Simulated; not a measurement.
## KF (Fm-3m): V_F, q = +1

One charge state (+1) of a vacancy in KF (Fm-3m), run in a cell of 54 host atoms with 1 F taken out.

Main program and level: unnamed code; plane-wave PAW DFT, PBEsol; relaxation and single points of a defect supercell at fixed charge in a uniform background.

## 1. The structure

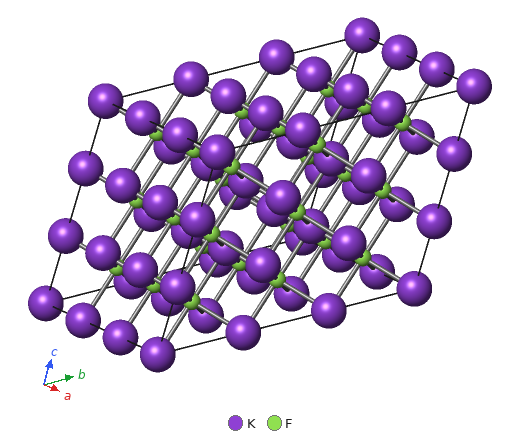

The cell as given, slightly off an axis (potassium purple, fluorine green). Bonds to atoms that aren't drawn are left out. Some periodic images of atoms are drawn too.

The cell holds 53 atoms: 27 K and 26 F. Its edges and angles: a = 11.262 Å, b = 11.262 Å, c = 11.262 Å, α = 60.0°, β = 60.0°, γ = 60.0°. It derives from KF (space group Fm-3m). Nearest the centre at fractional (0.500, 0.500, 0.500): K28 at 2.65 Å, K32 at 2.65 Å, K44 at 2.65 Å, K34 at 2.65 Å, K50 at 2.65 Å, K46 at 2.65 Å, F12 at 3.75 Å, F24 at 3.75 Å. The cell carries charge +1.

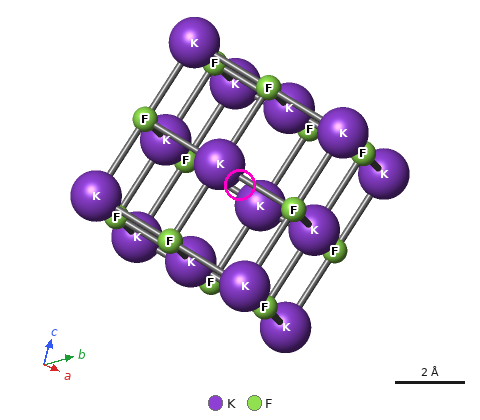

The atoms within 5 Å of the centre. A ring marks the centre wherever it is empty.

The host's dielectric constants go in as inputs: 2.02 for the electrons alone, 6.21 with the ions, from a response run on this crystal (DFPT, PBEsol) at that run's own cell.

The cell's shortest repeat is 11.3 Å.

## 2. Geometry, PBEsol

Each atom starts 0.05 Å or so off its site in a random direction: a symmetric start keeps its symmetry, and would miss off-centre moves and Jahn–Teller distortions. Forces are taken at one point at (¼, ¼, ¼). The cell holds 1 electron fewer than the neutral one, with a uniform background that keeps it neutral on the whole.

The input, qp1.relax/input.yaml:

```yaml
crystal:
  lattice:
    - [0.0, 7.9632402, 7.9632402]
    - [7.9632402, 0.0, 7.9632402]
    - [7.9632402, 7.9632402, 0.0]
  atoms:
    - { symbol: K, position: [0.0, 0.0, 0.0] }
    - { symbol: F, position: [0.16666667, 0.16666667, 0.16666667] }
    - { symbol: K, position: [0.0, 0.0, 0.33333333] }
    - { symbol: F, position: [0.16666667, 0.16666667, 0.5] }
    - { symbol: K, position: [0.0, 0.0, 0.66666667] }
    - { symbol: F, position: [0.16666667, 0.16666667, 0.83333333] }
    - { symbol: K, position: [0.0, 0.33333333, 0.0] }
    - { symbol: F, position: [0.16666667, 0.5, 0.16666667] }
    - { symbol: K, position: [0.0, 0.33333333, 0.33333333] }
    - { symbol: F, position: [0.16666667, 0.5, 0.5] }
    - { symbol: K, position: [0.0, 0.33333333, 0.66666667] }
    - { symbol: F, position: [0.16666667, 0.5, 0.83333333] }
    - { symbol: K, position: [0.0, 0.66666667, 0.0] }
    - { symbol: F, position: [0.16666667, 0.83333333, 0.16666667] }
    - { symbol: K, position: [0.0, 0.66666667, 0.33333333] }
    - { symbol: F, position: [0.16666667, 0.83333333, 0.5] }
    - { symbol: K, position: [0.0, 0.66666667, 0.66666667] }
    - { symbol: F, position: [0.16666667, 0.83333333, 0.83333333] }
    - { symbol: K, position: [0.33333333, 0.0, 0.0] }
    - { symbol: F, position: [0.5, 0.16666667, 0.16666667] }
    - { symbol: K, position: [0.33333333, 0.0, 0.33333333] }
    - { symbol: F, position: [0.5, 0.16666667, 0.5] }
    - { symbol: K, position: [0.33333333, 0.0, 0.66666667] }
    - { symbol: F, position: [0.5, 0.16666667, 0.83333333] }
    - { symbol: K, position: [0.33333333, 0.33333333, 0.0] }
    - { symbol: F, position: [0.5, 0.5, 0.16666667] }
    - { symbol: K, position: [0.33333333, 0.33333333, 0.33333333] }
    - { symbol: K, position: [0.33333333, 0.33333333, 0.66666667] }
    - { symbol: F, position: [0.5, 0.5, 0.83333333] }
    - { symbol: K, position: [0.33333333, 0.66666667, 0.0] }
    - { symbol: F, position: [0.5, 0.83333333, 0.16666667] }
    - { symbol: K, position: [0.33333333, 0.66666667, 0.33333333] }
    - { symbol: F, position: [0.5, 0.83333333, 0.5] }
    - { symbol: K, position: [0.33333333, 0.66666667, 0.66666667] }
    - { symbol: F, position: [0.5, 0.83333333, 0.83333333] }
    - { symbol: K, position: [0.66666667, 0.0, 0.0] }
    - { symbol: F, position: [0.83333333, 0.16666667, 0.16666667] }
    - { symbol: K, position: [0.66666667, 0.0, 0.33333333] }
    - { symbol: F, position: [0.83333333, 0.16666667, 0.5] }
    - { symbol: K, position: [0.66666667, 0.0, 0.66666667] }
    - { symbol: F, position: [0.83333333, 0.16666667, 0.83333333] }
    - { symbol: K, position: [0.66666667, 0.33333333, 0.0] }
    - { symbol: F, position: [0.83333333, 0.5, 0.16666667] }
    - { symbol: K, position: [0.66666667, 0.33333333, 0.33333333] }
    - { symbol: F, position: [0.83333333, 0.5, 0.5] }
    - { symbol: K, position: [0.66666667, 0.33333333, 0.66666667] }
    - { symbol: F, position: [0.83333333, 0.5, 0.83333333] }
    - { symbol: K, position: [0.66666667, 0.66666667, 0.0] }
    - { symbol: F, position: [0.83333333, 0.83333333, 0.16666667] }
    - { symbol: K, position: [0.66666667, 0.66666667, 0.33333333] }
    - { symbol: F, position: [0.83333333, 0.83333333, 0.5] }
    - { symbol: K, position: [0.66666667, 0.66666667, 0.66666667] }
    - { symbol: F, position: [0.83333333, 0.83333333, 0.83333333] }
  host:
    repeats: [3, 3, 3]
    atoms:
      - { symbol: K, position: [0.0, 0.0, 0.0] }
      - { symbol: F, position: [0.5, 0.5, 0.5] }
total_charge: 1
basis:
  ecutwfc: 420
  xc_grid: 2
hamiltonian:
  xc: pbesol
  pseudopotentials: { kind: paw, paw: { folder: soft_1 }, xc_functional: pbe }
kpoints:
  mp_grid: { grid: [1, 1, 1], shift: [0.25, 0.25, 0.25] }
scf:
  occupations: { method: fixed }
  max_iter: 100
output:
  forces: true
  charged_corrections:
    epsilon: 2.02
    static_epsilon: 6.21
    defect_position: [0.5, 0.5, 0.5]
relax:
  f_tol: 0.02
  max_steps: 80
  random_displacement: { amplitude: 0.05, seed: 7425 }
checkpoint:
  write: "../qp1.relax.run"
  compress: false
  write_wavefunctions: true
  write_every: 100000
```

On the command line:

```sh
dft run input.yaml --threads 4 --pin off --max-ram 7536MiB --backend cpu --events-out ev --progress --plain --runs-dir out
```

Numbers of over 12 decimals in the logs are rounded to 6 here.

The program printed:

```text
[... repeated set-up lines and file paths are left out, and long positions are rounded to six places ...]
Engine: dft, x86_64-unknown-linux-gnu
Pseudopotentials: kind: paw
Pseudopotential: K, paw, valence charge 9, recommended cutoff 420 eV (normal), soft_1/K.paw
Pseudopotential: F, paw, valence charge 7, recommended cutoff 420 eV (normal), soft_1/F.paw
Functional definition: PBEsol
  exchange = pbesol_x
  correlation = pbesol_c
Crystal: 53 atoms, lattice volume = 1009.949 Å³
Basis set: ecut = 420 eV, 19795 PW (Γ), exchange–correlation on 160×160×160 points (8 copies of the dense FFT grid, shifted against one another)
Bands: 265, of which v1, the nominal top of the filled ones, is band 212 counted from 1 (211 counted from 0)
Symmetry: 1 space group operations
k-points: 1
Non-local potential: K, projectors of the file, l = 0: 3, l = 1: 2, l = 2: 2
Non-local potential: F, projectors of the file, l = 0: 2, l = 1: 2, l = 2: 1
PAW form: soft (Blöchl's): semilocal exchange-correlation on the pseudo side does not see the compensation charge
PAW frozen core: K, regenerated for the run's functional, and the local potential with it (the file was generated under x = pbe(κ = 0.804, μ = 0.219515), c = pbe(β = 0.066725))
PAW frozen core: F, regenerated for the run's functional, and the local potential with it (the file was generated under x = pbe(κ = 0.804, μ = 0.219515), c = pbe(β = 0.066725))
PAW one-centre angular grid: K, 110 points (default); XC on 64 Gauss nodes
PAW one-centre angular grid: F, 110 points (default); XC on 64 Gauss nodes
Initial density: superposition of atomic densities (chi_scale 0.1, normalization cell, long waves kept (reshape's long-wave potential 0.41 eV rms))
Initial wavefunctions: pseudopotential atomic-orbital guess
Functional: x = pbesol(κ = 0.804, μ = 0.123457), c = pbesol(β = 0.046)
SCF iter   1: F=—  HF=-61908.197741 eV  |F-HF|=—  |Δ(HF+E_count)|=         —  Δρ=2.15e-1  dr2=4.24e2  ethr=3.10e-3  ⟨swp⟩=6.0  Hψ=765  notcnv=0  defer=51
preconditioner: auto → Resta (q_TF=auto, 2.361 Å⁻¹)  ε∞=3.2  [insulator: Δε(μ)=0.029 eV  Ē_g=15.052 eV  n_scr=228 (ndim 8)  ℏωp=22.5 eV  f_vac=0.000  ε∞_Penn≈3.2]
SCF iter   2: F=—  HF=-61836.604472 eV  |F-HF|=—  |Δ(HF+E_count)|=    7.16e1  Δρ=1.14e-1  dr2=7.31e1  ethr=3.10e-3  ⟨swp⟩=4.0  Hψ=773  notcnv=0  defer=49
SCF iter   3: F=—  HF=-61818.559658 eV  |F-HF|=—  |Δ(HF+E_count)|=    1.80e1  Δρ=2.74e-2  dr2=7.02e0  ethr=3.10e-3  ⟨swp⟩=3.0  Hψ=490  notcnv=0  defer=51
SCF iter   4: F=—  HF=-61817.811088 eV  |F-HF|=—  |Δ(HF+E_count)|=   7.49e-1  Δρ=9.18e-3  dr2=8.11e-1  ethr=1.66e-3  ⟨swp⟩=2.0  Hψ=488  notcnv=0  defer=51
SCF iter   5: F=—  HF=-61817.940631 eV  |F-HF|=—  |Δ(HF+E_count)|=   1.30e-1  Δρ=6.10e-3  dr2=2.28e-1  ethr=1.91e-4  ⟨swp⟩=3.0  Hψ=397  notcnv=0  defer=51
SCF iter   6: F=—  HF=-61817.919942 eV  |F-HF|=—  |Δ(HF+E_count)|=   2.07e-2  Δρ=1.63e-3  dr2=1.98e-2  ethr=5.37e-5  ⟨swp⟩=2.0  Hψ=451  notcnv=0  defer=51
SCF iter   7: F=—  HF=-61817.932980 eV  |F-HF|=—  |Δ(HF+E_count)|=   1.30e-2  Δρ=3.73e-4  dr2=1.80e-3  ethr=4.66e-6  ⟨swp⟩=3.0  Hψ=381  notcnv=0  defer=51
SCF iter   8: F=—  HF=-61817.938270 eV  |F-HF|=—  |Δ(HF+E_count)|=   5.29e-3  Δρ=1.25e-4  dr2=2.45e-4  ethr=4.25e-7  ⟨swp⟩=3.0  Hψ=380  notcnv=0  defer=51
SCF iter   9: F=—  HF=-61817.938480 eV  |F-HF|=—  |Δ(HF+E_count)|=   2.10e-4  Δρ=9.57e-5  dr2=8.25e-5  ethr=5.78e-8  ⟨swp⟩=2.0  Hψ=441  notcnv=0  defer=51
SCF iter  10: F=-61817.938482 eV  HF=-61817.938482 eV  |F-HF|=3.25e-7  |Δ(HF+E_count)|=   2.21e-6  Δρ=3.18e-5  dr2=8.79e-6  ethr=2.36e-9  ⟨swp⟩=2.0  Hψ=885  notcnv=0
SCF 1 converged in 10 iterations: F = -61817.938482 eV  dr2 = 8.79e-6
  greatest PAW one-centre occupation: 0.987 electrons in one spin orbital (limit 2), on the K atom at site 26 (counted from 0), in its partial waves of l = 0
relax step   1: F+E_penalty+E_count = -61817.93848212 eV  Δ(F+E_penalty+E_count) = +0.000e0 eV  max|allowed force component| = 8.247e-1 eV/Å  Δτ_max = 0.0000 Å  (10 SCF iters, dr2 threshold 1.00e-5 eV, accepted)
[... the SCF cycles and remarks between the steps are left out from here to the last step ...]
relax step   2: F+E_penalty+E_count = -61818.65120679 eV  Δ(F+E_penalty+E_count) = -7.127e-1 eV  max|allowed force component| = 2.215e-1 eV/Å  Δτ_max = 0.1949 Å  (7 SCF iters, dr2 threshold 4.25e-5 eV, accepted)
relax step   3: F+E_penalty+E_count = -61818.72479521 eV  Δ(F+E_penalty+E_count) = -7.359e-2 eV  max|allowed force component| = 6.090e-3 eV/Å  Δτ_max = 0.0519 Å  (6 SCF iters, dr2 threshold 3.07e-6 eV, accepted)
iter 1 solved again at ethr=6.44e-10 eV; its pass at ethr=3.10e-3 eV (dr2=2.73e-6 eV) is discarded
SCF iter   1: F=—  HF=-61818.724709 eV  |F-HF|=—  |Δ(HF+E_count)|=         —  Δρ=1.35e-5  dr2=2.73e-6  ethr=6.44e-10  ⟨swp⟩=1.0  Hψ=705  notcnv=0  defer=48
SCF iter   2: F=—  HF=-61818.724794 eV  |F-HF|=—  |Δ(HF+E_count)|=   8.56e-5  Δρ=8.20e-6  dr2=1.32e-6  ethr=6.44e-10  ⟨swp⟩=2.0  Hψ=365  notcnv=0  defer=48
SCF iter   3: F=—  HF=-61818.724796 eV  |F-HF|=—  |Δ(HF+E_count)|=   1.54e-6  Δρ=5.25e-6  dr2=1.89e-7  ethr=3.12e-10  ⟨swp⟩=2.0  Hψ=376  notcnv=0  defer=48
SCF iter   4: F=-61818.724796 eV  HF=-61818.724796 eV  |F-HF|=6.72e-9  |Δ(HF+E_count)|=   3.76e-9  Δρ=1.51e-6  dr2=1.09e-8  ethr=2.36e-11  ⟨swp⟩=3.0  Hψ=693  notcnv=0
SCF 4 converged in 4 iterations: F = -61818.724796 eV  dr2 = 1.09e-8
relax step   4: F+E_penalty+E_count = -61818.72479582 eV  Δ(F+E_penalty+E_count) = -6.079e-7 eV  max|allowed force component| = 6.124e-3 eV/Å  Δτ_max = 0.0000 Å  (4 SCF iters, accepted)
NSCF: frozen V_eff on 1 k-points
the band table was solved once a step of the walk had ended and its energy, with any forces and stress, was formed, with the checks that follow a solve (1127 applications of the Hamiltonian). They found nothing against the state; [...]
SCF converged after 4 iterations
Free energy (F): -61818.724796 eV
Harris-Foulkes:  -61818.724796 eV  (|F-HF|=6.72e-9)
Internal energy: -61818.724796 eV  (E = F + TS)
E sigma→0 (E₀):  -61818.724796 eV
Fermi energy:    1.489868 eV
--- Per-component energies (eV) ---
  E_band       = -3303.263576
  E_kinetic    = 12030.375934
  E_local      = -29969.144488  (includes V_loc(G=0)·N_el)
  E_nonlocal   = 2635.683530
  E_hartree    = 10847.226609
  E_xc         = -5608.228360
  E_vxc        = -7010.536462  (∫ρ·V_xc dr)
  E_paw        = -25717.075666  (= ΣΔE_a)
  E_vpaw       = -2684.117610  (= ΣTr[D̂ρ^β])
  E_aug_tail   = 0.018002  (compensation charges beyond the density's cutoff)
  E_ewald      = -26041.596768
  E_core_change = 4.016412  (= ΣΔE_core)
  E_smearing   = -0.000000  (= −TS)
  E_closure    = -0.000000  (closes the sum)
  E_deformation_potential = 12.965376  (in the stress; not in F)
  Σ components = -61818.724796   (vs F -61818.724796, Δ=0.00e0)
--- Forces (eV/Å), atoms counted from 1 ---
  atom   1  K     -0.00170477     0.00190671    -0.00081140
  atom   2  F     -0.00053855     0.00043203     0.00028577
  [... 9 atoms left out ...]
  atom  12  F      0.00152419     0.00176837    -0.00158683
  [... 3 atoms left out ...]
  atom  16  F      0.00048970    -0.00010710     0.00053603
  [... 11 atoms left out ...]
  atom  28  K      0.00149608    -0.00111380    -0.00156519
  atom  29  F     -0.00124610    -0.00141791     0.00196886
  [... 1 atom left out ...]
  atom  31  F     -0.00268997    -0.00089707    -0.00082078
  atom  32  K      0.00215092    -0.00053499     0.00002856
  [... 1 atom left out ...]
  atom  34  K      0.00228554     0.00255446     0.00028214
  [... 9 atoms left out ...]
  atom  44  K     -0.00197829    -0.00007933    -0.00145986
  [... 1 atom left out ...]
  atom  46  K     -0.00150657     0.00204559    -0.00212786
  [... 3 atoms left out ...]
  atom  50  K     -0.00202505     0.00066567     0.00140350
  [... 3 atoms left out ...]
  max |Σ_I F_I| component: 1.28e-5 eV/Å
--- Charged-cell corrections in eV (Makov–Payne, q = +1.000 e, ε = 6.210) ---
  F (periodic)     = -61818.724796  (uncorrected; the corrections below are reported, never added to it)
  E_corr1          = +0.333762  (monopole, q²α_M/2εL)
  F Makov-Payne    = -61818.391034  (F + E_corr1; no measured alignment; for a localised charge, not one spread in a band: unchecked)
  no potential alignment in this run, which stands beside a crystal: run the host's input off dft write-host-input, and read the two finished runs by dft place-levels (neither reads a slab, a wire or a sheet, whose cell leaves a vacuum)
--- Band table (eV) ---
  k-point 0: bands = ["-24.6108", "-24.5919", "-24.5903", "-24.5898", [... 257 left out ...] "11.8585", "11.9573", "11.9634", "11.9635"]
--- Relaxed structure (4 steps of the walk, 4 accepted, 0 SCFs on fresh bases) ---
  F+E_penalty+E_count = -61818.72479582 eV   max|allowed force component| = 6.124e-3 eV/Å
  atoms:
    - { symbol: K, position: [-0.000395, 0.000431, -0.000439] }
    - { symbol: F, position: [0.165863, 0.166642, 0.165843] }
    [... 9 atoms left out ...]
    - { symbol: F, position: [0.173050, 0.500284, 0.826128] }
    [... 3 atoms left out ...]
    - { symbol: F, position: [0.172767, 0.827120, 0.499550] }
    [... 11 atoms left out ...]
    - { symbol: K, position: [0.321764, 0.321828, 0.677745] }
    - { symbol: F, position: [0.499564, 0.500332, 0.826547] }
    [... 1 atom left out ...]
    - { symbol: F, position: [0.499617, 0.827139, 0.172953] }
    - { symbol: K, position: [0.321393, 0.678427, 0.321378] }
    [... 1 atom left out ...]
    - { symbol: K, position: [0.321385, 0.678658, 0.677650] }
    [... 9 atoms left out ...]
    - { symbol: K, position: [0.677972, 0.322186, 0.321346] }
    [... 1 atom left out ...]
    - { symbol: K, position: [0.677882, 0.322261, 0.677861] }
    [... 3 atoms left out ...]
    - { symbol: K, position: [0.677862, 0.678656, 0.321468] }
    [... 3 atoms left out ...]
```

Wall time 57 s (4 threads of Intel Xeon Platinum 8259CL at 2.50GHz (Skylake/Cascade Lake), shared host); peak memory 1.8 GiB; 3.4 min of CPU time.

Relaxation path:

```
step  energy less that of the first step (eV)  largest force component (eV/Å)
   1                                   0.0000                          0.8247
   2                                  -0.7127                          0.2215
   3                                  -0.7863                          0.0061
   4                                  -0.7863                          0.0061
```

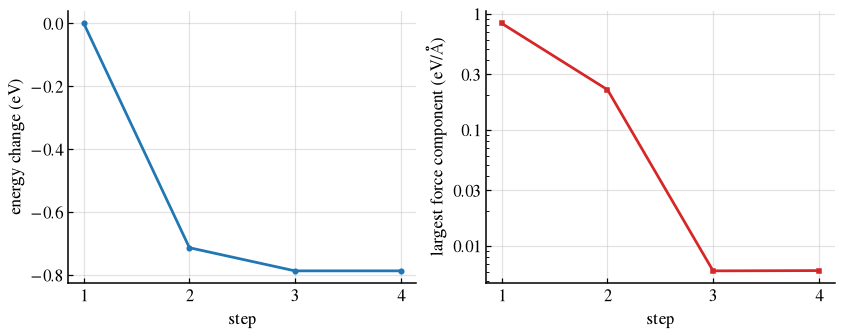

Energy and largest force along the relaxation.

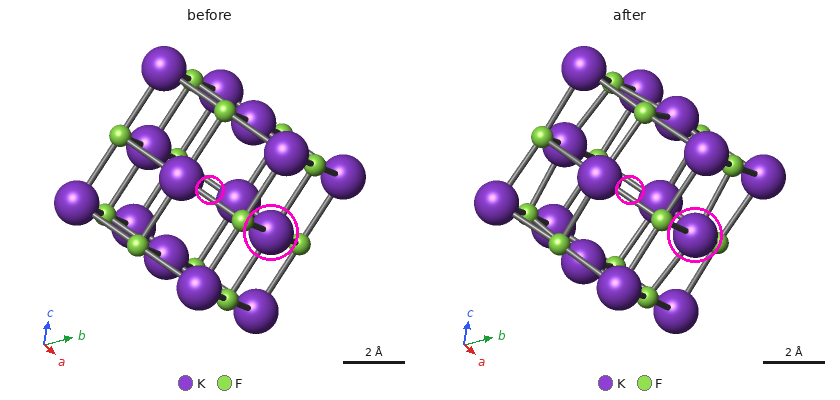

Before and after: the atoms that start within 5 Å of the centre. K50, which moves most, is ringed if it is among them. A ring with no atom in it marks the empty centre.

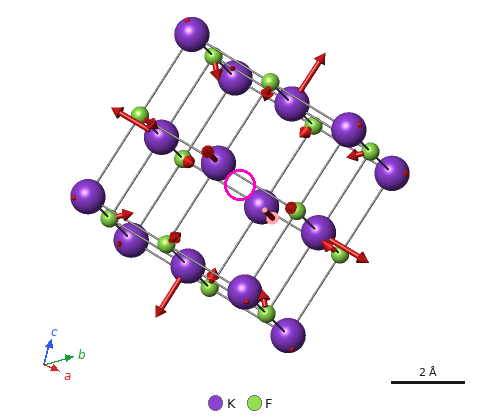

Displacements in the relaxation from the typed sites near the centre, exaggerated, the mean shift taken out; the longest in the cell stands for 0.18 Å. A ring marks the centre wherever it is empty.

The atoms that moved most (Å, from the sites as typed, ahead of the random displacement, the mean shift of all atoms taken out):

```
atom      dx      dy      dz  length
 K50   0.002   0.000   0.185   0.185
 K32  -0.001  -0.185  -0.001   0.185
 K46   0.002   0.184   0.001   0.184
 K34   0.184  -0.002   0.001   0.184
 K28  -0.003   0.002  -0.183   0.183
 K44  -0.183   0.000   0.002   0.183
 F12  -0.054  -0.001   0.053   0.076
 F39   0.054  -0.053   0.001   0.076
```

The largest force component ends at 0.0061 eV/Å, within the tolerance of 0.02 eV/Å. The energy fell by 0.79 eV, counted from the randomly displaced start.

The atoms nearest to the centre after the run:

```
atom  distance (Å)
 K46         2.833
 K34         2.837
 K28         2.838
 K44         2.839
 K50         2.839
 K32         2.845
 F39         3.675
 F29         3.677
 F12         3.677
 F24         3.679
 F45         3.680
 F43         3.683
 F33         3.683
 F31         3.684
 F22         3.684
 F26         3.684
```

(Continued in part 2 of 2.)

[Logs are printed without paths, hosts, clocks, repeated set-up lines and the standing remarks that a program may print on its own settings, such as how far it seeks lower states.]

[Hosts, paths, dates, database ids (printed as entryN), source tags and the programs' standing remarks are cut or masked in the printed files.]

[A defect's name tells the site on which it was built; relaxed atoms can leave that site.]

[For some hosts the program warned that the k-mesh of the response run may be too coarse for force constants and the static dielectric constant; such warnings are not shown here.]
